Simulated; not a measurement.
# Run report: CuI, single-point calculation

The run: single-point calculation of CuI (2 atoms in the cell). Method and program: DFT, r2SCAN, plane waves, PAW, no spin polarisation.

The structure derives from an entry of the Crystallography Open Database. The geometry comes from this level: r2SCAN. It belongs to a series of runs on one base structure; here: drawn settings.

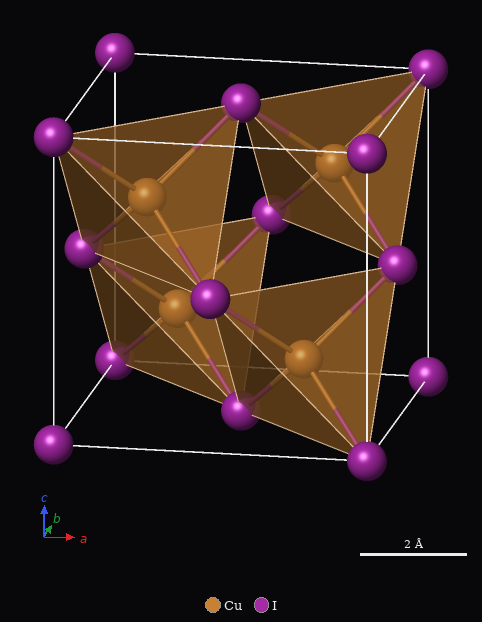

The structure (polyhedral view of the cell 4 times as large as that of the calculation, set on its symmetry axes, seen slightly off an axis; polyhedra are completed across the faces of the cell). An atom can appear more than once, as a periodic image.

**Summary**

| quantity | value |
| --- | --- |
| outcome | converged |
| space group (tolerance 0.01 Å) | F-43m (216) |
| electrons treated | 36 |
| free energy | −14159.6441 eV |
| Fermi energy | 8.253 eV |
| gap on the k-point mesh | 1.67 eV |
| hardware | 4 threads of Arm Neoverse V2, 24 GiB of memory available, shared host |
| wall time | 7.9 s (CPU time 28 s) |
| peak memory | 0.55 GiB |

**Remarks**

Settings chosen away from the usual ones: drawn settings.

**The input**
```yaml
crystal:
  lattice:
    - [0.0, 3.0120429033, 3.0120429033]
    - [3.0120429033, 0.0, 3.0120429033]
    - [3.0120429033, 3.0120429033, 0.0]
  atoms:
    - { symbol: Cu, position: [0.25, 0.25, 0.25] }
    - { symbol: I, position: [0.0, 0.0, 0.0] }
kpoints:
  mp_grid: { grid: [6, 6, 6] }
hamiltonian:
  xc: r2scan
scf:
  occupations: { method: fixed }
output:
  optics:
    e_range: [0, 15]
    de: 0.1
    sigma: 0.03
    scissors: 1.5
    scheme: gaussian
    bands: auto
    kdotp_interpolation: "off"
```

Command:
```bash
dft run input.yaml --threads 4 --pin off --max-ram 3686MiB --backend cpu --events-out ev --progress --plain --runs-dir out
```

**The program's output**
```
Engine: dft, aarch64-unknown-linux-gnu
Pseudopotentials: kind: paw
Pseudopotential: Cu, paw, valence charge 19, recommended cutoff 500 eV (meta_gga), Cu.paw
Pseudopotential: I, paw, valence charge 17, recommended cutoff 500 eV (meta_gga), I.paw
Functional definition: r2SCAN
  parameter k0 = 0.174
  parameter k1 = 0.065
  parameter a1 = 4.9479
  exchange = r2scan_x(k0 = k0, k1 = k1, a1 = a1)
  correlation = r2scan_c
Crystal: 2 atoms, lattice volume = 54.653 Å³
Basis set: ecut = 500 eV, 1411 PW (Γ), exchange–correlation on 128×128×128 points (64 copies of the dense FFT grid, shifted against one another)
Bands: 22, of which v1, the nominal top of the filled ones, is band 18 counted from 1 (17 counted from 0)
Symmetry: 24 space group operations
Space group: F-43m (ITA 216), of the structure as read, at distance tolerance 3.8e-5 Å
k-points: 16 of 216 (time reversal used)
Non-local potential: Cu, projectors of the file, l = 0: 3, l = 1: 2, l = 2: 3, l = 3: 1
Non-local potential: I, projectors of the file, l = 0: 2, l = 1: 2, l = 2: 2, l = 3: 2
PAW form: soft (Blöchl's): semilocal exchange-correlation on the pseudo side does not see the compensation charge
PAW frozen core: Cu, regenerated for the run's functional (the file was generated under x = pbe(κ = 0.804, μ = 0.2195149727645171), c = pbe(β = 0.06672455060314922))
PAW frozen core: I, regenerated for the run's functional (the file was generated under x = pbe(κ = 0.804, μ = 0.2195149727645171), c = pbe(β = 0.06672455060314922))
PAW one-centre angular grid: Cu, 590 points (default); XC on 160 Gauss nodes
PAW one-centre angular grid: I, 590 points (default); XC on 160 Gauss nodes
Initial density: superposition of atomic densities (neutral atoms: chi_scale 0, normalization atom), corrected by the library's trained network
Initial wavefunctions: pseudopotential atomic-orbital guess
Functional: x = r2scan, c = r2scan; τ floored in thin density (d = 2e-4 eV/Å³)
SCF iter   1: F=—  HF=-14159.671272 eV  |F-HF|=—  |Δ(HF+E_count)|=         —  Δρ=2.37e-2  dr2=1.81e-1  dr2_τ=1.08e-3  ethr=1.77e-3  ⟨swp⟩=5.0  Hψ=1439  notcnv=0  defer=28
preconditioner: auto → none  [insulator: Δε(μ)=1.873 eV  Ē_g=9.745 eV  n_scr=14 (ndim 8)  ℏωp=21.3 eV  f_vac=0.177  ε∞_Penn≈5.8]
SCF iter   2: F=—  HF=-14159.715437 eV  |F-HF|=—  |Δ(HF+E_count)|=   4.42e-2  Δρ=2.77e-2  dr2=2.79e-1  dr2_τ=1.59e-3  ethr=5.03e-4  ⟨swp⟩=3.0  Hψ=845  notcnv=0  defer=28
SCF iter   3: F=—  HF=-14159.645418 eV  |F-HF|=—  |Δ(HF+E_count)|=   7.00e-2  Δρ=2.58e-3  dr2=3.62e-3  dr2_τ=5.69e-5  ethr=5.03e-4  ⟨swp⟩=2.0  Hψ=579  notcnv=0  defer=28
SCF iter   4: F=—  HF=-14159.644418 eV  |F-HF|=—  |Δ(HF+E_count)|=   1.00e-3  Δρ=2.17e-3  dr2=1.69e-3  dr2_τ=3.98e-6  ethr=1.01e-5  ⟨swp⟩=3.0  Hψ=582  notcnv=0  defer=28
SCF iter   5: F=—  HF=-14159.644095 eV  |F-HF|=—  |Δ(HF+E_count)|=   3.23e-4  Δρ=7.32e-4  dr2=1.99e-4  dr2_τ=3.94e-7  ethr=4.70e-6  ⟨swp⟩=2.0  Hψ=462  notcnv=0  defer=28
SCF iter   6: F=—  HF=-14159.644057 eV  |F-HF|=—  |Δ(HF+E_count)|=   3.76e-5  Δρ=2.89e-5  dr2=4.86e-7  dr2_τ=3.25e-8  ethr=5.52e-7  ⟨swp⟩=2.0  Hψ=446  notcnv=0  defer=27
SCF iter   7: F=—  HF=-14159.644053 eV  |F-HF|=—  |Δ(HF+E_count)|=   3.64e-6  Δρ=5.46e-6  dr2=1.63e-8  dr2_τ=3.15e-10  ethr=1.35e-9  ⟨swp⟩=2.4  Hψ=630  notcnv=0  defer=23
SCF iter   8: F=—  HF=-14159.644053 eV  |F-HF|=—  |Δ(HF+E_count)|=   2.43e-9  Δρ=6.12e-7  dr2=1.31e-10  dr2_τ=3.33e-12  ethr=4.51e-11  ⟨swp⟩=2.0  Hψ=576  notcnv=0  defer=23
SCF iter   9: F=-14159.644053 eV  HF=-14159.644053 eV  |F-HF|=1.82e-12  |Δ(HF+E_count)|=  2.73e-11  Δρ=8.52e-8  dr2=2.43e-12  dr2_τ=2.20e-13  ethr=1.00e-12  ⟨swp⟩=6.6  Hψ=1480  notcnv=0
SCF 1 converged in 9 iterations: F = -14159.644053 eV  dr2 = 2.43e-12
  greatest PAW one-centre occupation: 1.000 electrons in one spin orbital (limit 2), on the Cu atom at site 0 (counted from 0), in its partial waves of l = 0
NSCF: frozen V_eff on 16 k-points
NSCF: frozen V_eff on 1 k-points
NSCF: frozen V_eff on 1 k-points
SCF converged after 9 iterations
Free energy (F): -14159.644053 eV
Harris-Foulkes:  -14159.644053 eV  (|F-HF|=1.82e-12)
Internal energy: -14159.644053 eV  (E = F + TS)
E sigma→0 (E₀):  -14159.644053 eV
Fermi energy:    8.252597 eV
--- Per-component energies (eV) ---
  E_band       = -898.856052
  E_kinetic    = 489.177481
  E_local      = -7590.427382  (includes V_loc(G=0)·N_el)
  E_nonlocal   = 321.091902
  E_hartree    = 3535.406784
  E_xc         = -202.063044
  E_vxc        = -260.129000  (∫ρ·V_xc dr)
  E_paw        = -6531.635695  (= ΣΔE_a)
  E_vpaw       = -945.947901  (= ΣTr[D̂ρ^β])
  E_aug_tail   = 0.000131  (compensation charges beyond the density's cutoff)
  E_vtau       = 16.565109  (kinetic-family band-sum trace: ∫τ·v_τ [+ j·A + Jᵃ·Aᵃ] dr)
  E_ewald      = -4180.966175
  E_core_change = -0.228055  (= ΣΔE_core)
  E_smearing   = -0.000000  (= −TS)
  E_closure    = 0.000000  (closes the sum)
  Σ components = -14159.644053   (vs F -14159.644053, Δ=0.00e0)
--- Band table (eV; the first three rows and the last of 16) ---
  k-point 0: bands = ["-107.0331", "-62.9047", "-62.9047", "-62.9047", "-38.5402", "-38.5402", "-38.5402", "-38.5319", "-38.5319", "-6.3811", "4.3617", "4.3617", "4.3617", "6.3383", "6.3383", "8.2526", "8.2526", "8.2526", "9.9190", "13.4924", "13.4924", "13.4924"]
  k-point 1: bands = ["-107.0331", "-62.9048", "-62.9047", "-62.9047", "-38.5402", "-38.5401", "-38.5401", "-38.5318", "-38.5318", "-6.2432", "3.8469", "4.3706", "4.3706", "6.3290", "6.3290", "7.3927", "8.0504", "8.0504", "10.8074", "13.5011", "13.8577", "13.8577"]
  k-point 2: bands = ["-107.0331", "-62.9048", "-62.9048", "-62.9048", "-38.5402", "-38.5399", "-38.5399", "-38.5318", "-38.5318", "-5.9393", "2.8273", "4.3814", "4.3814", "6.3405", "6.3405", "6.6488", "7.6871", "7.6871", "10.9285", "14.0964", "14.0964", "15.1358"]
  k-point 15: bands = ["-107.0331", "-62.9048", "-62.9048", "-62.9048", "-38.5404", "-38.5398", "-38.5395", "-38.5319", "-38.5316", "-5.5579", "2.6629", "3.6788", "4.1530", "6.2797", "6.2881", "6.4309", "6.6180", "6.9063", "12.3415", "12.5341", "15.8681", "15.8739"]
```

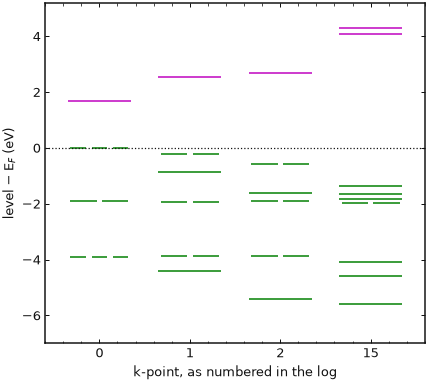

Kohn–Sham levels near the Fermi level (dotted) at the few k-points that the log prints; levels within 0.02 eV of each other stand side by side. Among these points the highest filled and lowest empty levels are 1.67 eV apart, which is the gap on the mesh.
